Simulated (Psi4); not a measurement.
# C3H2O (SMILES O=c1cc1) at B3LYP/def2-SVP (Cholesky decomposition, cholesky tolerance 0.001, sweep point 6)

What is the vertical ionisation energy of C3H2O at B3LYP/def2-SVP (Cholesky decomposition, cholesky tolerance 0.001, sweep point 6)? 

Program for the calculation: Psi4 1.11.

2 further runs of the same task are left out: 2 set aside as unsound or not needed.

**Experimental background.**

Millimetre and submillimetre rotational spectroscopy of the gas gives, for the main isotopolog in its ground vibrational state, A₀ = 32040.6859 ± 0.0005 MHz and B₀ = 7825.00076 ± 0.00005 MHz [1]. These constants, like those below, refer to Watson's S reduction, and the uncertainties are one standard deviation [1].

Millimetre spectra of samples with natural isotopic composition give B₀ = 7816.5529 ± 0.0002 MHz with ¹³C at the carbonyl carbon, 7709.4761 ± 0.0001 MHz with ¹³C at one of the CH carbons, and 7344.8771 ± 0.0003 MHz with ¹⁸O [1]. For deuterium-enriched samples, A₀, B₀ and C₀ are 28049.092 ± 0.003, 7510.3156 ± 0.0001 and 5916.1823 ± 0.0001 MHz for the singly deuterated species, and 24535.524 ± 0.001, 7254.9417 ± 0.0001 and 5591.7853 ± 0.0001 MHz for the doubly deuterated one [1].

All these constants are averaged over zero-point vibration. For the main isotopolog, the equilibrium geometry given below implies static A and B values roughly half a per cent above the measured ones, a shift that far exceeds the experimental uncertainties.

A structure fit to the rotational constants of six isotopologs, with vibrational corrections calculated by all-electron MP2, gives semi-empirical equilibrium bond lengths of 120.05 ± 0.12 pm for C=O, 142.87 ± 0.10 pm for C–C, 134.468 ± 0.004 pm for C=C and 107.85 ± 0.02 pm for C–H [1]. The ring angle at the carbonyl carbon is 56.14 ± 0.04°, and the angle between the C–C and C–H bonds at a CH carbon is 153.73 ± 0.03° [1].

This geometry can be compared directly with an optimised structure, but it is not purely experimental, and the standard deviations of the fit may not cover errors in the calculated corrections. The C=O and C–C lengths are the least certain of the four, probably because the carbonyl carbon lies near the centre of mass: ¹³C substitution there lowers B₀ by only 8.448 MHz.

The dipole moment, quoted from earlier work, is 4.39 D and lies along the a axis, which coincides with the CO bond [1].

Sources

[1] "Rotational spectroscopy of isotopic cyclopropenone, $c$-H$_2$C$_3$O, and determination of its equilibrium structure" (2021, arXiv:2102.03570)

The runs below aren't set against these values.

### 1 Starting point

C3H2O: 6 atoms, total charge 0, spin state singlet. SMILES: `O=c1cc1`. Geometry: relaxed at PBE0-D4/def2-TZVP.

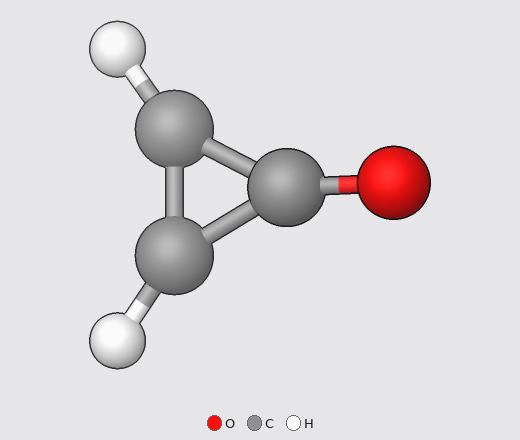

Viewed from a chosen angle; oxygen red, carbon grey, hydrogen white.

### 2 A single-point energy at B3LYP/def2-SVP (Cholesky decomposition, cholesky tolerance 0.001, sweep point 6)

Contents of calc.dat:

```
memory 1.6 GB

molecule geom {
  0 1
  O     -0.019410    -1.860760     0.851810
  C     -0.008060    -0.772930     0.353820
  C      0.589100     0.229390    -0.462270
  C     -0.581400     0.509900     0.123850
  H      1.361720     0.623210    -1.110520
  H     -1.341940     1.271190     0.243330
  symmetry c1
}

set globals {
  basis                def2-SVP
  puream               true
  scf_type             cd
  dft_radial_points    99
  dft_spherical_points 590
  cholesky_tolerance   0.001
}

e, wfn = energy("b3lyp", return_wfn=True)
print_variables()
```

Started as:

```sh
$ psi4 calc.dat calc.out -n 1
```

calc.out:

```text
Psi4 1.11 release

   => Loading Basis Set <=

    Name: DEF2-SVP
    Role: ORBITAL
    Keyword: BASIS

         ---------------------------------------------------------
                                   SCF
                              RKS Reference
                        1 Threads,   1525 MiB Core
         ---------------------------------------------------------

  ==> Geometry <==

    Molecular point group: c1
    Full point group: C1

    Geometry (in Angstrom), charge = 0, multiplicity = 1:

       Center              X                  Y                   Z               Mass
    ------------   -----------------  -----------------  -----------------  -----------------
         O           -0.013950947399    -1.337581733826     0.612311440633    15.994914619570
         C           -0.002600947399    -0.249751733826     0.114321440633    12.000000000000
         C            0.594559052601     0.752568266174    -0.701768559367    12.000000000000
         C           -0.575940947399     1.033078266174    -0.115648559367    12.000000000000
         H            1.367179052601     1.146388266174    -1.350018559367     1.007825032230
         H           -1.336480947399     1.794368266174     0.003831440633     1.007825032230

  Running in c1 symmetry.

  Rotational constants: A =      1.08253  B =      0.26366  C =      0.21202 [cm^-1]
  Rotational constants: A =  32453.39775  B =   7904.42959  C =   6356.27868 [MHz]
  Nuclear repulsion =   96.039462952023001

  Charge       = 0
  Multiplicity = 1
  Electrons    = 28
  Nalpha       = 14
  Nbeta        = 14

  ==> Algorithm <==

  SCF Algorithm Type is CD.
  DIIS enabled.
  MOM disabled.
  Fractional occupation disabled.
  Guess Type is SAD.
  Energy threshold   = 1.00e-06
  Density threshold  = 1.00e-06
  Integral threshold = 1.00e-12

  ==> Primary Basis <==

  Basis Set: DEF2-SVP
    Blend: DEF2-SVP
    Number of shells: 30
    Number of basis functions: 66
    Number of Cartesian functions: 70
    Spherical Harmonics?: true
    Max angular momentum: 2

  ==> DFT Potential <==

   => LibXC <=

    Version 7.1.2

   => Composite Functional: B3LYP <=

    B3LYP Hyb-GGA Exchange-Correlation Functional

    Deriv               =              1
    GGA                 =           TRUE
    Meta                =          FALSE

    Exchange Hybrid     =           TRUE
    MP2 Hybrid          =          FALSE

   => Exchange Functionals <=

    0.0800   Slater exchange
    0.7200         Becke 88

   => Exact (HF) Exchange <=

    0.2000               HF

   => Correlation Functionals <=

    0.1900   Vosko, Wilk & Nusair (VWN5_RPA)
    0.8100   Lee, Yang & Parr

   => LibXC Density Thresholds  <==

    XC_HYB_GGA_XC_B3LYP:  1.00E-15

   => Molecular Quadrature <=

    Radial Scheme          =       TREUTLER
    Pruning Scheme         =           NONE
    Nuclear Scheme         =       TREUTLER

    Blocking Scheme        =         OCTREE
    BS radius alpha        =              1
    Pruning alpha          =              1
    Radial Points          =             99
    Spherical Points       =            590
    Total Points           =         332286
    Total Blocks           =           2422
    Max Points             =            256
    Max Functions          =             66
    Weights Tolerance      =       1.00E-15

  ==> Integral Setup <==

  ==> CDJK: Cholesky-decomposed J/K Matrices <==

    J tasked:                     Yes
    K tasked:                     Yes
    wK tasked:                     No
    Integrals threads:              1
    Memory [MiB]:                 583
    Algorithm:                   Core
    Integral Cache:              NONE
    Schwarz Cutoff:             1E-12
    Cholesky tolerance:      1.00E-03
    No. Cholesky vectors:         228

  Cached 100.0% of DFT collocation blocks in 0.548 [GiB].

  Minimum eigenvalue in the overlap matrix is 1.6892046901E-03.
  Reciprocal condition number of the overlap matrix is 3.2576525587E-04.
    Using symmetric orthogonalization.

  ==> Pre-Iterations <==

  SCF Guess: Superposition of Atomic Densities via on-the-fly atomic UHF (no occupation information).

   -------------------------
    Irrep   Nso     Nmo
   -------------------------
     A         66      66
   -------------------------
    Total      66      66
   -------------------------

  ==> Iterations <==

                        Total Energy        Delta E     RMS |[F,P]|

   @RKS iter SAD:  -190.23137259583939   -1.90231e+02   0.00000e+00
   @RKS iter   1:  -190.30904351302092   -7.76709e-02   9.55614e-03 ADIIS/DIIS
   @RKS iter   2:  -190.21548413801105    9.35594e-02   1.24681e-02 ADIIS/DIIS
   @RKS iter   3:  -190.48081345995882   -2.65329e-01   3.59199e-03 ADIIS/DIIS
   @RKS iter   4:  -190.50569016843841   -2.48767e-02   5.11134e-04 ADIIS/DIIS
   @RKS iter   5:  -190.50615715942590   -4.66991e-04   5.26411e-05 DIIS
   @RKS iter   6:  -190.50616295716478   -5.79774e-06   1.00518e-05 DIIS
   @RKS iter   7:  -190.50616313822891   -1.81064e-07   3.93384e-06 DIIS
   @RKS iter   8:  -190.50616317365123   -3.54223e-08   4.85380e-07 DIIS
  Energy and wave function converged.

  ==> Post-Iterations <==

   Electrons on quadrature grid:
      Ntotal   =   28.0000000480 ; deviation = 4.802e-08

    Orbital Energies [Eh]
    ---------------------

    Doubly Occupied:

       1A    -19.114407     2A    -10.295848     3A    -10.248194
       4A    -10.247435     5A     -1.029565     6A     -0.920975
       7A     -0.602289     8A     -0.586606     9A     -0.466225
      10A     -0.439377    11A     -0.430298    12A     -0.394606
      13A     -0.307360    14A     -0.243060

    Virtual:

      15A     -0.045762    16A      0.039854    17A      0.064300
      18A      0.086424    19A      0.161302    20A      0.191342
      21A      0.203335    22A      0.321314    23A      0.345687
      24A      0.430730    25A      0.435680    26A      0.531414
      27A      0.532199    28A      0.544620    29A      0.595600
      30A      0.635576    31A      0.639088    32A      0.660774
      33A      0.749727    34A      0.752216    35A      0.813783
      36A      1.042113    37A      1.046156    38A      1.049759
      39A      1.168242    40A      1.170102    41A      1.296597
      42A      1.396650    43A      1.442520    44A      1.481186
      45A      1.524931    46A      1.597163    47A      1.685202
      48A      1.734239    49A      1.902777    50A      1.936573
      51A      1.982185    52A      2.080712    53A      2.135440
      54A      2.233616    55A      2.247339    56A      2.354935
      57A      2.538033    58A      2.543019    59A      2.712963
      60A      2.719561    61A      2.809204    62A      3.086730
      63A      3.267165    64A      3.322308    65A      3.569914
      66A      3.735699

    Final Occupation by Irrep:
              A
    DOCC [    14 ]
    NA   [    14 ]
    NB   [    14 ]

  @RKS Final Energy:  -190.50616317365123

   => Energetics <=

    Nuclear Repulsion Energy =             96.0394629520230012
    One-Electron Energy =                -447.5897590080165855
    Two-Electron Energy =                 181.7022654662585524
    DFT Exchange-Correlation Energy =     -20.6581325839161742
    Empirical Dispersion Energy =           0.0000000000000000
    VV10 Nonlocal Energy =                  0.0000000000000000
    Total Energy =                       -190.5061631736512311

Computation Completed

Properties will be evaluated at   0.000000,   0.000000,   0.000000 [a0]

Properties computed using the SCF density matrix

 Multipole Moments:

 ------------------------------------------------------------------------------------
     Multipole            Electronic (a.u.)      Nuclear  (a.u.)        Total (a.u.)
 ------------------------------------------------------------------------------------

 L = 1.  Multiply by 2.5417464519 to convert [e a0] to [Debye]
 Dipole X            :         -0.0141982            0.0287115            0.0145133
 Dipole Y            :         -1.3558511            2.7504424            1.3945913
 Dipole Z            :          0.6199219           -1.2590672           -0.6391453
 Magnitude           :                                                    1.5341455

 ------------------------------------------------------------------------------------

	total time  =          8 seconds =       0.13 minutes

  Variable Map:
  ----------------------------------------------------------------------------
  "CURRENT ENERGY"              =>    -190.506163173651
  "CURRENT REFERENCE ENERGY"    =>    -190.506163173651
  "DD SOLVATION ENERGY"         =>       0.000000000000
  "DFT FUNCTIONAL TOTAL ENERGY" =>    -190.506163173651
  "DFT TOTAL ENERGY"            =>    -190.506163173651
  "DFT VV10 ENERGY"             =>       0.000000000000
  "DFT XC ENERGY"               =>     -20.658132583916
  "GRID ELECTRONS ALPHA"        =>      14.000000024012
  "GRID ELECTRONS BETA"         =>      14.000000024012
  "GRID ELECTRONS TOTAL"        =>      28.000000048023
  "NUCLEAR REPULSION ENERGY"    =>      96.039462952023
  "ONE-ELECTRON ENERGY"         =>    -447.589759008017
  "PCM POLARIZATION ENERGY"     =>       0.000000000000
  "PE ENERGY"                   =>       0.000000000000
  "SCF ITERATION ENERGY"        =>    -190.506163173651
  "SCF ITERATIONS"              =>       8.000000000000
  "SCF TOTAL ENERGY"            =>    -190.506163173651
  "TWO-ELECTRON ENERGY"         =>     181.702265466259
  "XC GRID RADIAL POINTS"       =>      99.000000000000
  "XC GRID SPHERICAL POINTS"    =>     590.000000000000
  "XC GRID TOTAL POINTS"        =>  332286.000000000000

  Array Variable Map:
  ----------------------------------------------------------------------------
  "CURRENT DIPOLE"              =>       0.014513308293 ... -0.639145266124 1 by 3
  "SCF DIPOLE"                  =>       0.014513308293 ... -0.639145266124 1 by 3
  "SCF TOTAL ENERGIES"          =>    -190.231372595839 ... -190.506163173651 1 by 9

    Psi4 run time: 0:00:08.10
```

It took 9.6 s on 1 thread of Intel Xeon at 2.70GHz, shared host; peak memory 0.79 GiB.

[end of part 1 of 2]
